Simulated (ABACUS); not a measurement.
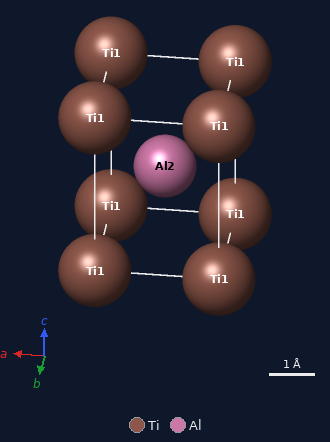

Figure 1. The input geometry (spheres-only view of the cell of the calculation, seen at an oblique angle; atoms are numbered from 1 in the order of the input).

Single-point calculation at one volume of an equation of state of TiAl (part 1 of 2)

The run: single-point calculation at one volume of an equation of state of TiAl (P4/mmm, 2 atoms in the cell). Method and program: Kohn-Sham DFT of a periodic cell, PBE, PseudoDojo NC SR 0.4.1 PBE standard, no spin polarisation (ABACUS 3.10.1).

The structure derives from an entry of the Crystallography Open Database. It belongs to a series of runs on one base structure; here: volume scaled by 1.0.

**Input**
```
INPUT_PARAMETERS
suffix              TiAl
calculation         scf
basis_type          pw
pseudo_dir          ./
symmetry            1
dft_functional      pbe
ecutwfc             84
pseudo_rcut         10
nspin               1
nbands              12
ks_solver           dav
smearing_method     fd
smearing_sigma      0.00367493
scf_thr             1e-08
scf_nmax            100
mixing_type         broyden
mixing_beta         0.7
cal_force           1
cal_stress          1
kpar                4
```

**File STRU**
```
ATOMIC_SPECIES
Ti 47.8670 Ti.upf
Al 26.9815 Al.upf

LATTICE_CONSTANT
1.8897261246

LATTICE_VECTORS
2.8373000000 0.0000000000 0.0000000000
0.0000000000 2.8373000000 0.0000000000
0.0000000000 0.0000000000 4.0591000000

ATOMIC_POSITIONS
Direct

Ti
0.0
1
0.0000000000 0.0000000000 0.0000000000 1 1 1

Al
0.0
1
0.5000000000 0.5000000000 0.5000000000 1 1 1
```

**File KPT**
```
K_POINTS
0
Gamma
9 9 7 0 0 0
```

Hardware: 4 threads of AMD EPYC (Zen 3), 24 GiB of memory available, shared host.

Launch command:
```bash
OMP_NUM_THREADS=1 mpirun -np 4 abacus > log
```

**What the program printed**
```
ABACUS v3.10.1

               Atomic-orbital Based Ab-initio Computation at UStc

 ------------------------------------------------------------------------------------

 READING GENERAL INFORMATION
                           global_out_dir = OUT.TiAl/
                           global_in_card = INPUT
                               pseudo_dir = ./
                              orbital_dir =
                                    DSIZE = 4
                                    GSIZE = 1

 READING UNITCELL INFORMATION
                                    ntype = 2
                  lattice constant (Bohr) = 1.88973
              lattice constant (Angstrom) = 1

 READING ATOM TYPE 1
                               atom label = Ti
                      L=0, number of zeta = 1
                      L=1, number of zeta = 1
                      L=2, number of zeta = 1
             number of atom for this type = 1

 READING ATOM TYPE 2
                               atom label = Al
                      L=0, number of zeta = 1
                      L=1, number of zeta = 1
                      L=2, number of zeta = 1
             number of atom for this type = 1

                        TOTAL ATOM NUMBER = 2
DIRECT COORDINATES
    atom                   x                   y                   z     mag                  vx                  vy                  vz
taud_Ti1            0.0000000000        0.0000000000        0.0000000000  0.0000        0.0000000000        0.0000000000        0.0000000000
taud_Al1            0.5000000000        0.5000000000        0.5000000000  0.0000        0.0000000000        0.0000000000        0.0000000000

                          Volume (Bohr^3) = 220.514
                             Volume (A^3) = 32.6768

 Lattice vectors: (Cartesian coordinate: in unit of a_0)
              +2.8373                  +0                  +0
                   +0             +2.8373                  +0
                   +0                  +0             +4.0591
 Reciprocal vectors: (Cartesian coordinate: in unit of 2 pi/a_0)
            +0.352448                  -0                  +0
                   -0           +0.352448                  -0
                   +0                  -0            +0.24636
 The esolver type has been set to : ksdft_pw

                PAO radial cut off (Bohr) = 10

 Read in pseudopotential file is Ti.upf
                     pseudopotential type = NC
          exchange-correlation functional = PBE
                 nonlocal core correction = 1
                        valence electrons = 12
                                     lmax = 2
                           number of zeta = 4
                     number of projectors = 6
                           L of projector = 0
                           L of projector = 0
                           L of projector = 1
                           L of projector = 1
                           L of projector = 2
                           L of projector = 2
                PAO radial cut off (Bohr) = 10

 Read in pseudopotential file is Al.upf
                     pseudopotential type = NC
          exchange-correlation functional = PBE
                 nonlocal core correction = 1
                        valence electrons = 3
                                     lmax = 2
                           number of zeta = 2
                     number of projectors = 6
                           L of projector = 0
                           L of projector = 0
                           L of projector = 1
                           L of projector = 1
                           L of projector = 2
                           L of projector = 2
     initial pseudo atomic orbital number = 14

 SETUP THE ELECTRONS NUMBER
            electron number of element Ti = 12
      total electron number of element Ti = 12
            electron number of element Al = 3
      total electron number of element Al = 3
            AUTOSET number of electrons:  = 15
                           occupied bands = 8
                                   NBANDS = 12
                                   NLOCAL = 18

%%%%%%%%%%%%%%%%%%%%%%%%%%%%%%%%%%%%%%%%%%%%%%%%%%%%%%%%%%%%%%%%%%%%%%%%%%%%%%%%%%%%%%%%%%%%%%%%%%%%%%%%%%
 Warning: the number of valence electrons in pseudopotential > 4 for Ti: [Ar] 3d2 4s2
 Pseudopotentials with additional electrons can yield (more) accurate outcomes, but may be less efficient.
 If you're confident that your chosen pseudopotential is appropriate, you can safely ignore this warning.
%%%%%%%%%%%%%%%%%%%%%%%%%%%%%%%%%%%%%%%%%%%%%%%%%%%%%%%%%%%%%%%%%%%%%%%%%%%%%%%%%%%%%%%%%%%%%%%%%%%%%%%%%%

 SETUP THE PLANE WAVE BASIS
 energy cutoff for charge/potential (unit:Ry) = 336
            fft grid for charge/potential = [ 32, 32, 45 ]
                        fft grid division = [ 1, 1, 1 ]
        big fft grid for charge/potential = [ 32, 32, 45 ]
                                     nbxx = 46080
                                     nrxx = 46080

 SETUP PLANE WAVES FOR CHARGE/POTENTIAL
                    number of plane waves = 22997
                         number of sticks = 769

 PARALLEL PW FOR CHARGE/POTENTIAL
     PROC   COLUMNS(POT)             PW
        1            769          22997
 --------------- sum -------------------
        1            769          22997
                            number of |g| = 1518
                                  max |g| = 30.3811
                                  min |g| = 0

----------- Double Check Mixing Parameters Begin ------------
mixing_type: broyden
mixing_beta: 0.7
mixing_gg0: 1
mixing_gg0_min: 0.1
mixing_ndim: 8
----------- Double Check Mixing Parameters End ------------

 LATTICE VECTORS: (CARTESIAN COORDINATE: IN UNIT OF A0)
              +2.8373                  +0                  +0
                   +0             +2.8373                  +0
                   +0                  +0             +4.0591
                       right hand lattice = 1
                                   NORM_A = 2.8373
                                   NORM_B = 2.8373
                                   NORM_C = 4.0591
                           ALPHA (DEGREE) = 90
                           BETA  (DEGREE) = 90
                           GAMMA (DEGREE) = 90

 The lattice vectors have been changed (STRU_SIMPLE.cif)

(for optimal symmetric configuration:)
                             BRAVAIS TYPE = 5
                     BRAVAIS LATTICE NAME = 05. Tetrogonal P (simple)
                                    ibrav = 5
                                    IBRAV = 5
                                  BRAVAIS = SIMPLE TETROGONAL CELL
                       LATTICE CONSTANT A = 2.8373
                                C/A RATIO = 1.43062
Original cell was already a primitive cell.
                        ROTATION MATRICES = 16
              PURE POINT GROUP OPERATIONS = 16
                   SPACE GROUP OPERATIONS = 16
                              POINT GROUP = D_4h
               POINT GROUP IN SPACE GROUP = D_4h

 SETUP K-POINTS
                                    nspin = 1
                   Input type of k points = Monkhorst-Pack(Gamma)
                                   nkstot = 567
                       right hand lattice = 1
(for reciprocal lattice: )
                             BRAVAIS TYPE = 5
                     BRAVAIS LATTICE NAME = 05. Tetrogonal P (simple)
                                    ibrav = 5
                       right hand lattice = 1
(for k-lattice: )
                             BRAVAIS TYPE = 5
                     BRAVAIS LATTICE NAME = 05. Tetrogonal P (simple)
                                    ibrav = 5
                       right hand lattice = 1
                        ROTATION MATRICES = 16
                               nkstot_ibz = 60
K-POINTS REDUCTION ACCORDING TO SYMMETRY
     IBZ    DIRECT_X    DIRECT_Y    DIRECT_Z  WEIGHT  ibz2bz
       1  0.00000000  0.00000000  0.00000000  0.0018       0
       2  0.11111111  0.00000000  0.00000000  0.0071       1
       3  0.22222222  0.00000000  0.00000000  0.0071       2
       4  0.33333333  0.00000000  0.00000000  0.0071       3
       5  0.44444444  0.00000000  0.00000000  0.0071       4
       6  0.11111111  0.11111111  0.00000000  0.0071      10
       7  0.22222222  0.11111111  0.00000000  0.0141      11
       8  0.33333333  0.11111111  0.00000000  0.0141      12
       9  0.44444444  0.11111111  0.00000000  0.0141      13
      10  0.22222222  0.22222222  0.00000000  0.0071      20
      11  0.33333333  0.22222222  0.00000000  0.0141      21
      12  0.44444444  0.22222222  0.00000000  0.0141      22
      13  0.33333333  0.33333333  0.00000000  0.0071      30
      14  0.44444444  0.33333333  0.00000000  0.0141      31
      15  0.44444444  0.44444444  0.00000000  0.0071      40
      16  0.00000000  0.00000000  0.14285714  0.0035      81
      17  0.11111111  0.00000000  0.14285714  0.0141      82
      18  0.22222222  0.00000000  0.14285714  0.0141      83
      19  0.33333333  0.00000000  0.14285714  0.0141      84
      20  0.44444444  0.00000000  0.14285714  0.0141      85
      21  0.11111111  0.11111111  0.14285714  0.0141      91
      22  0.22222222  0.11111111  0.14285714  0.0282      92
      23  0.33333333  0.11111111  0.14285714  0.0282      93
      24  0.44444444  0.11111111  0.14285714  0.0282      94
      25  0.22222222  0.22222222  0.14285714  0.0141     101
      26  0.33333333  0.22222222  0.14285714  0.0282     102
      27  0.44444444  0.22222222  0.14285714  0.0282     103
      28  0.33333333  0.33333333  0.14285714  0.0141     111
      29  0.44444444  0.33333333  0.14285714  0.0282     112
      30  0.44444444  0.44444444  0.14285714  0.0141     121
[... 30 further k points ...]

                               nkstot now = 60
[... K-POINTS DIRECT COORDINATES: 60 rows ...]

           k-point number in this process = 15
       minimum distributed K point number = 15
[... stars of the k points ...]

[... K-POINTS CARTESIAN COORDINATES: 15 rows ...]

[... K-POINTS DIRECT COORDINATES: 15 rows ...]

 SETUP PLANE WAVES FOR WAVE FUNCTIONS
     energy cutoff for wavefunc (unit:Ry) = 84
              fft grid for wave functions = [ 32, 32, 45 ]
                    number of plane waves = 3605
                         number of sticks = 221

 PARALLEL PW FOR WAVE FUNCTIONS
     PROC   COLUMNS(POT)             PW
        1            221           3605
 --------------- sum -------------------
        1            221           3605

 SETUP NONLOCAL PSEUDOPOTENTIALS IN PLANE WAVE BASIS
 Ti non-local projectors:
 projector 1 L=0
 projector 2 L=0
 projector 3 L=1
 projector 4 L=1
 projector 5 L=2
 projector 6 L=2
 Al non-local projectors:
 projector 1 L=0
 projector 2 L=0
 projector 3 L=1
 projector 4 L=1
 projector 5 L=2
 projector 6 L=2
      TOTAL NUMBER OF NONLOCAL PROJECTORS = 36

 Init Non-Local PseudoPotential table :
 Init Non-Local-Pseudopotential done.

                                     npwx = 2873

 Make real space PAO into reciprocal space.
       max mesh points in Pseudopotential = 1001
     dq(describe PAO in reciprocal space) = 0.01
                                    max q = 1104

 number of pseudo atomic orbitals for Ti is 4
WARNING: norm of atomic wavefunction # 3 of atomic type Ti is 0.999984, renormalized
WARNING: norm of atomic wavefunction # 4 of atomic type Ti is 0.999619, renormalized

 number of pseudo atomic orbitals for Al is 2
WARNING: norm of atomic wavefunction # 1 of atomic type Al is 0.99999, renormalized
WARNING: norm of atomic wavefunction # 2 of atomic type Al is 0.998797, renormalized

 -------------------------------------------
 SELF-CONSISTENT
 -------------------------------------------
                                 init_chg = atomic
```
